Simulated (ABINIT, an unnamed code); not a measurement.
# Converging GW for GaN (P6_3mc) in ABINIT

Wanted: a converged G0W0 gap of GaN (P6_3mc), or an estimate of the limit.

Program: ABINIT 10.8.3. Level of theory: PBE and many-body steps on it, plane waves. Results are calculated unless marked as measured.

The database entry behind the starting cell has ideal inner coordinates that were not refined, so it need not match the best structure at ambient conditions.

### 1. The starting structure

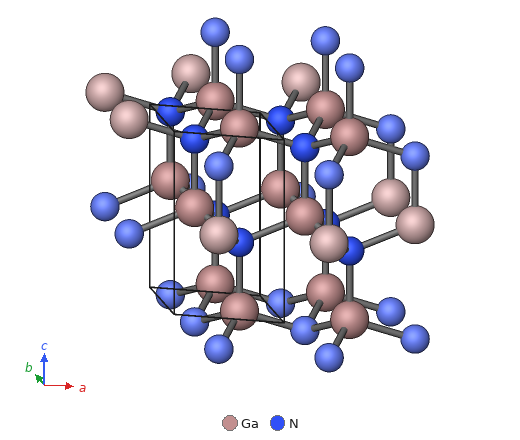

The cell as given, slightly off an axis (gallium pink, nitrogen blue). 2×2×1 cells are drawn. Some periodic images of atoms are drawn too.

As a file:

```cif
data_structure
_symmetry_space_group_name_H-M 'P 1'
_symmetry_Int_Tables_number 1
_cell_length_a 3.1900
_cell_length_b 3.1900
_cell_length_c 5.1890
_cell_angle_alpha 90.000
_cell_angle_beta 90.000
_cell_angle_gamma 120.000
_cell_volume 45.73
loop_
_atom_site_label
_atom_site_type_symbol
_atom_site_fract_x
_atom_site_fract_y
_atom_site_fract_z
_atom_site_occupancy
Ga1 Ga 0.66667 0.33333 0.00000 1
Ga2 Ga 0.33333 0.66667 0.50000 1
N3 N 0.66667 0.33333 0.37500 1
N4 N 0.33333 0.66667 0.87500 1
```

The cell and positions come from the Crystallography Open Database and are kept as given unless a step says otherwise.

### 2. Empty states on the mesh, 6×6×4 mesh, 444 bands

This step: ABINIT 10.8.3; DFT, PBE, plane waves, norm-conserving pseudopotentials.

The sums over transitions need many empty states on a uniform mesh; this step solves for them.

run.abi reads:

```
acell 3*1.0 Angstrom
rprim 
  3.190000000016 -0.000000000004 0.000000000000
  -1.595000000005 2.762621038088 0.000000000000
  0.000000000000 0.000000000000 5.189000000000
ntypat 2
znucl 31 7
natom 4
typat 1 1 2 2
xred 
  0.666666666667 0.333333333333 0.000000000000
  0.333333333333 0.666666666667 0.500000000000
  0.666666666667 0.333333333333 0.375000000000
  0.333333333333 0.666666666667 0.875000000000
pp_dirpath "pseudos"
pseudos "Ga.upf, N.upf"
ecut 45
ngkpt 6 6 4
nshiftk 1
shiftk 0 0 0
kptopt 1
chksymbreak 0
irdden 1
istwfk *1
nband 444
prtvol 0
optdriver 6
gwr_task "HDIAGO"
paral_kgb 0
occopt 1
indata_prefix "in"
outdata_prefix "out"
tmpdata_prefix "tmp"
```

On the command line:

```console
$ OMP_NUM_THREADS=1 mpirun -n 16 abinit run.abi > log
```

Log:

```text
.Version 10.8.3 of ABINIT. v10.8.2 released Aug 2026.

 Symmetries : space group P6_3 m c (#186); Bravais hP (primitive hexag.)
[... echo of the input left out ...]
== DATASET  1 ==================================================================
-   mpi_nproc: 16, omp_nthreads: 1 (-1 if OMP is not activated)

--- !DatasetInfo
iteration_state: {dtset: 1, }
dimensions: {natom: 4, nkpt: 21, mband: 444, nsppol: 1, nspinor: 1, nspden: 1, mpw: 4506, }
cutoff_energies: {ecut:  45.0, pawecutdg:  -1.0, }
[...]
Direct band gap semiconductor
 Fundamental gap:     1.919 (eV)
   VBM:     6.903 (eV) at k: [ 0.0000E+00,  0.0000E+00,  0.0000E+00]
   CBM:     8.822 (eV) at k: [ 0.0000E+00,  0.0000E+00,  0.0000E+00]
 Direct gap:         1.919 (eV) at k: [ 0.0000E+00,  0.0000E+00,  0.0000E+00]

== END DATASET(S) ==============================================================
================================================================================

 -outvars: echo values of variables after computation  --------
           etotal      0.0000000000E+00
            nband         444
             nkpt          21
          spgroup         186
 [... the other variables as echoed above ...]

 Calculation completed.
```

Wall time 2.3 min (16 MPI ranks of Arm Neoverse V1, shared host); peak memory 18 GiB; 37 min of CPU time.

This step gave:

| Quantity | Value |
| --- | --- |
| gap | 1.919 eV |
| k of the valence top | 0, 0, 0 |
| k of the conduction bottom | 0, 0, 0 |
| least direct gap | 1.919 eV |
| k points computed | 21 |
| lowest point of the top converged band, above the valence top | 235.2364 eV |

On this mesh the gap is 1.919 eV.

The density comes from a self-consistent run that is not shown.

### 3. Screening, 6×6×4 mesh, 77 bands, screening to 114.3 eV

The RPA dielectric matrix is built and inverted for each q.

This step: RPA screening on PBE, plane waves, norm-conserving pseudopotentials.

Changes to run.abi since step 2:

```diff
@@ -22,10 +22,11 @@
 chksymbreak 0
-irdden 1
 istwfk *1
-nband 444
-prtvol 0
-optdriver 6
-gwr_task "HDIAGO"
-paral_kgb 0
 occopt 1
+irdwfk 1
+optdriver 3
+nband 77
+ecuteps 4.2
+inclvkb 2
+awtr 1
+symchi 1
 indata_prefix "in"
```

Log:

```text
.Version 10.8.3 of ABINIT. v10.8.2 released Aug 2026.

 Symmetries : space group P6_3 m c (#186); Bravais hP (primitive hexag.)
[... echo of the input left out ...]
== DATASET  1 ==================================================================
-   mpi_nproc: 16, omp_nthreads: 1 (-1 if OMP is not activated)

--- !DatasetInfo
iteration_state: {dtset: 1, }
dimensions: {natom: 4, nkpt: 21, mband: 77, nsppol: 1, nspinor: 1, nspden: 1, mpw: 4506, }
cutoff_energies: {ecut:  45.0, pawecutdg:  -1.0, }
electrons: {nelect:   5.20000000E+01, charge:   0.00000000E+00, occopt:   1.00000000E+00, tsmear:   1.00000000E-02, }

 SCREENING: Calculation of the susceptibility and dielectric matrices

 Based on a program developped by R.W. Godby, V. Olevano, G. Onida, and L. Reining.
 Incorporated in ABINIT by V. Olevano, G.-M. Rignanese, and M. Torrent.
.Using double precision arithmetic ; gwpc =  8

[... cell and pseudopotentials left out ...]
--------------------------------------------------------------------------------

 ==== K-mesh for the wavefunctions ====
 Number of points in the irreducible wedge :    21
[... list of points left out ...]
 Together with 12 symmetry operations and time-reversal symmetry
 yields   144 points in the full Brillouin Zone.

 ==== Q-mesh for the screening function ====
 Number of points in the irreducible wedge :    21
[... list of points left out ...]
 Together with 12 symmetry operations and time-reversal symmetry
 yields   144 points in the full Brillouin Zone.

 setmesh: FFT mesh size selected  =    24x   24x   40
          total number of points  =        23040

 vcoul_init : cutoff-mode = AUXILIARY_FUNCTION
 q-points for optical limit:   1
     1)      0.000010    0.000020    0.000030

- screening: taking advantage of time-reversal symmetry
- Maximum band index for partially occupied states nbvw = 26
- Remaining bands to be divided among processors   nbcw = 51
- Number of bands treated by each node ~3

 Number of electrons calculated from density =   52.0000; Expected =   52.0000
 average of density, n =  0.168504
 r_s =    1.1231
 omega_plasma =   39.5969 [eV]

 calculating chi0 at frequencies [eV] :
  1    0.000000E+00    0.000000E+00
  2    0.000000E+00    3.959690E+01

--------------------------------------------------------------------------------
  q-point number  1        q = ( 0.000000, 0.000000, 0.000000) [r.l.u.]
--------------------------------------------------------------------------------
[... chi0 elements left out ...]
 For q-point:  0.000010 0.000020 0.000030
  dielectric constant =   5.8670
  dielectric constant without local fields =   6.2719

  Average fulfillment of the sum rule on Im[epsilon] for q-point    1 :     29.60  [%]
[... wings left out ...]
  q-point number  2        q = ( 0.166667, 0.000000, 0.000000) [r.l.u.]
--------------------------------------------------------------------------------
[... chi0 elements left out ...]
  Average fulfillment of the sum rule on Im[epsilon] for q-point    2 :     37.47  [%]

 [... 19 further q-points ...]
```

Wall time 71 s (16 MPI ranks); peak memory 5.5 GiB.

This step gave:

| Property | Result |
| --- | --- |
| ε∞ with local fields, on this mesh, along the program's q direction | 5.867 |
| the same without local fields | 6.272 |
| plasma frequency | 39.60 eV |
| plane waves in the screening matrix | 135 |

Local fields lower ε∞ by 6 %.

### 4. 77 bands, 114.3 eV

The self-energy is evaluated for the states that the input lists, and the levels follow from it, in one-shot runs by the linearised quasiparticle equation.

This step: G0W0 on PBE, plane waves, norm-conserving pseudopotentials.

Changes to run.abi since step 3:

```diff
@@ -25,8 +25,15 @@
 irdwfk 1
-optdriver 3
+optdriver 4
 nband 77
+gwcalctyp 0
+ecutsigx 45
+symsigma 1
+nkptgw 1
+kptgw 
+  0.0000000000 0.0000000000 0.0000000000
+bdgw 
+  25 28
 ecuteps 4.2
-inclvkb 2
-awtr 1
-symchi 1
+irdscr 1
+ppmodel 1
 indata_prefix "in"
```

Log:

```text
.Version 10.8.3 of ABINIT. v10.8.2 released Aug 2026.

 Symmetries : space group P6_3 m c (#186); Bravais hP (primitive hexag.)
[... echo of the input left out ...]
== DATASET  1 ==================================================================
-   mpi_nproc: 16, omp_nthreads: 1 (-1 if OMP is not activated)

--- !DatasetInfo
iteration_state: {dtset: 1, }
dimensions: {natom: 4, nkpt: 21, mband: 77, nsppol: 1, nspinor: 1, nspden: 1, mpw: 4506, }
cutoff_energies: {ecut:  45.0, pawecutdg:  -1.0, }
electrons: {nelect:   5.20000000E+01, charge:   0.00000000E+00, occopt:   1.00000000E+00, tsmear:   1.00000000E-02, }

 SIGMA: Calculation of the GW corrections

 Based on a program developped by R.W. Godby, V. Olevano, G. Onida, and L. Reining.
 Incorporated in ABINIT by V. Olevano, G.-M. Rignanese, and M. Torrent.
.Using double precision arithmetic ; gwpc =  8

[... cell and pseudopotentials left out ...]
--------------------------------------------------------------------------------

 ==== K-mesh for the wavefunctions ====
 Number of points in the irreducible wedge :    21
[... list of points left out ...]
 Together with 12 symmetry operations and time-reversal symmetry
 yields   144 points in the full Brillouin Zone.

 ==== Q-mesh for screening function ====
 Number of points in the irreducible wedge :    21
[... list of points left out ...]
 Together with 12 symmetry operations and time-reversal symmetry
 yields   144 points in the full Brillouin Zone.

 vcoul_init : cutoff-mode = AUXILIARY_FUNCTION
 q-points for optical limit:   1
     1)      0.000010    0.000020    0.000030
 setmesh: FFT mesh size selected  =    32x   32x   60
          total number of points  =        61440

 Number of electrons calculated from density =   52.0000; Expected =   52.0000
 average of density, n =  0.168504
 r_s =    1.1231
 omega_plasma =   39.5969 [eV]

 === KS Band Gaps ===
  >>>> For spin  1
   Minimum direct gap =   1.9190 [eV], located at k-point      :   0.0000  0.0000  0.0000
   Fundamental gap    =   1.9190 [eV], Top of valence bands at :   0.0000  0.0000  0.0000
                                       Bottom of conduction at :   0.0000  0.0000  0.0000
 SIGMA fundamental parameters:
 PLASMON POLE MODEL  1
 number of plane-waves for SigmaX                 4427
 number of plane-waves for SigmaC and W            135
 number of plane-waves for wavefunctions          4427
 number of bands                                    77
 number of independent spin polarizations            1
 number of spinorial components                      1
 number of k-points in IBZ                          21
 number of q-points in IBZ                          21
 number of symmetry operations                      12
 number of k-points in BZ                          144
 number of q-points in BZ                          144
 number of frequencies for dSigma/dE                 9
 frequency step for dSigma/dE [eV]                0.25
 number of omega for Sigma on real axis              0
 max omega for Sigma on real axis  [eV]           0.00
 zcut for avoiding poles [eV]                     0.10

 EPSILON^-1 parameters (SCR file):
 dimension of the eps^-1 matrix on file            135
 dimension of the eps^-1 matrix used               135
 number of plane-waves for wavefunctions          4427
 number of bands                                    77
 number of q-points in IBZ                          21
 number of frequencies                               2
 number of real frequencies                          1
 number of imag frequencies                          1

 matrix elements of self-energy operator (all in [eV])

 Perturbative Calculation

--- !SelfEnergy_ee
iteration_state: {dtset: 1, }
kpoint     : [   0.000,    0.000,    0.000, ]
spin       : 1
KS_gap     :    1.919
QP_gap     :    2.737
Delta_QP_KS:    0.818
data: !SigmaeeData |
     Band     E0 <VxcDFT>   SigX SigC(E0)      Z dSigC/dE  Sig(E)    E-E0       E
       25   6.903 -19.060 -22.515   3.391   0.799  -0.252 -19.111  -0.051   6.852
       26   6.903 -19.060 -22.515   3.391   0.799  -0.252 -19.111  -0.051   6.852
       27   8.822 -14.199 -10.152  -3.118   0.825  -0.212 -13.433   0.767   9.588
       28  11.172 -13.976  -9.010  -3.821   0.834  -0.199 -13.021   0.955  12.127

== END DATASET(S) ==============================================================
================================================================================

 -outvars: echo values of variables after computation  --------
           etotal      0.0000000000E+00
            nband          77
             nkpt          21
          spgroup         186
 [... the other variables as echoed above ...]

 Calculation completed.
```

Elapsed: 3.7 s, on 16 MPI ranks; peak memory 2.8 GiB.

Numbers from this step:

```yaml
g0w0_gap_on_the_points_computed: 2.736 eV
starting_gap_on_the_mesh: 1.919 eV
k_of_the_valence_top: 0, 0, 0
k_of_the_conduction_bottom: 0, 0, 0
z_at_the_valence_top: 0.799
z_at_the_conduction_bottom: 0.825
least_direct_g0w0_gap_on_the_computed_points: 2.736 eV
```

The gap on the mesh goes from 1.92 eV to 2.74 eV, a correction of +0.82 eV.

### 5. Screening, 6×6×4 mesh, 193 bands, screening to 212.2 eV

This step: RPA screening on PBE, plane waves, norm-conserving pseudopotentials.

Changes to run.abi since step 4:

```diff
@@ -25,15 +25,8 @@
 irdwfk 1
-optdriver 4
-nband 77
-gwcalctyp 0
-ecutsigx 45
-symsigma 1
-nkptgw 1
-kptgw 
-  0.0000000000 0.0000000000 0.0000000000
-bdgw 
-  25 28
-ecuteps 4.2
-irdscr 1
-ppmodel 1
+optdriver 3
+nband 193
+ecuteps 7.8
+inclvkb 2
+awtr 1
+symchi 1
 indata_prefix "in"
```

Log:

```text
.Version 10.8.3 of ABINIT. v10.8.2 released Aug 2026.

 Symmetries : space group P6_3 m c (#186); Bravais hP (primitive hexag.)
[... echo of the input left out ...]
== DATASET  1 ==================================================================
-   mpi_nproc: 16, omp_nthreads: 1 (-1 if OMP is not activated)

--- !DatasetInfo
iteration_state: {dtset: 1, }
dimensions: {natom: 4, nkpt: 21, mband: 193, nsppol: 1, nspinor: 1, nspden: 1, mpw: 4506, }
cutoff_energies: {ecut:  45.0, pawecutdg:  -1.0, }
electrons: {nelect:   5.20000000E+01, charge:   0.00000000E+00, occopt:   1.00000000E+00, tsmear:   1.00000000E-02, }

 SCREENING: Calculation of the susceptibility and dielectric matrices

 Based on a program developped by R.W. Godby, V. Olevano, G. Onida, and L. Reining.
 Incorporated in ABINIT by V. Olevano, G.-M. Rignanese, and M. Torrent.
.Using double precision arithmetic ; gwpc =  8

[... cell and pseudopotentials left out ...]
--------------------------------------------------------------------------------

 ==== K-mesh for the wavefunctions ====
 Number of points in the irreducible wedge :    21
[... list of points left out ...]
 Together with 12 symmetry operations and time-reversal symmetry
 yields   144 points in the full Brillouin Zone.

 ==== Q-mesh for the screening function ====
 Number of points in the irreducible wedge :    21
[... list of points left out ...]
 Together with 12 symmetry operations and time-reversal symmetry
 yields   144 points in the full Brillouin Zone.

 setmesh: FFT mesh size selected  =    30x   30x   48
          total number of points  =        43200

 vcoul_init : cutoff-mode = AUXILIARY_FUNCTION
 q-points for optical limit:   1
     1)      0.000010    0.000020    0.000030

- screening: taking advantage of time-reversal symmetry
- Maximum band index for partially occupied states nbvw = 26
- Remaining bands to be divided among processors   nbcw = 167
- Number of bands treated by each node ~10

 Number of electrons calculated from density =   52.0000; Expected =   52.0000
 average of density, n =  0.168504
 r_s =    1.1231
 omega_plasma =   39.5969 [eV]

 calculating chi0 at frequencies [eV] :
  1    0.000000E+00    0.000000E+00
  2    0.000000E+00    3.959690E+01

--------------------------------------------------------------------------------
  q-point number  1        q = ( 0.000000, 0.000000, 0.000000) [r.l.u.]
--------------------------------------------------------------------------------
[... chi0 elements left out ...]
 For q-point:  0.000010 0.000020 0.000030
  dielectric constant =   5.8650
  dielectric constant without local fields =   6.3130

  Average fulfillment of the sum rule on Im[epsilon] for q-point    1 :     53.66  [%]
[... wings left out ...]
  q-point number  2        q = ( 0.166667, 0.000000, 0.000000) [r.l.u.]
--------------------------------------------------------------------------------
[... chi0 elements left out ...]
  Average fulfillment of the sum rule on Im[epsilon] for q-point    2 :     61.17  [%]

 [... 19 further q-points ...]
```

Elapsed: 7.4 min, on 16 MPI ranks; peak memory 11 GiB; 2 h of CPU time.

This step gave:

```
ε∞ with local fields, on this mesh, along the program's q direction : 5.865
the same without local fields                                       : 6.313
plasma frequency                                                    : 39.60 eV
plane waves in the screening matrix                                 : 313
```

[end of part 1 of 2]

[Paths, hosts, dates, memory and timing lines, banners, echoed tables and standing remarks are left out of the program output.]

[Logs are printed without paths, hosts, clocks, repeated set-up lines and the standing remarks that a program may print on its own settings, such as how far it seeks lower states.]

[Runs of the session that timed out or met a known fault of the program may be left out.]

[Hosts, paths, dates, database ids (printed as entryN), source tags and the programs' standing remarks are cut or masked in the printed files.]

[G0W0 gaps are taken among the corrected bands and points alone; a level outside them can change the order at an edge.]

[Where the unnamed code stands beside ABINIT at settings called matched, ABINIT's density can come from a denser mesh and the files from another edition; pairs whose starting gaps differed by over 0.03 eV were left out, so agreement reads better than it is.]
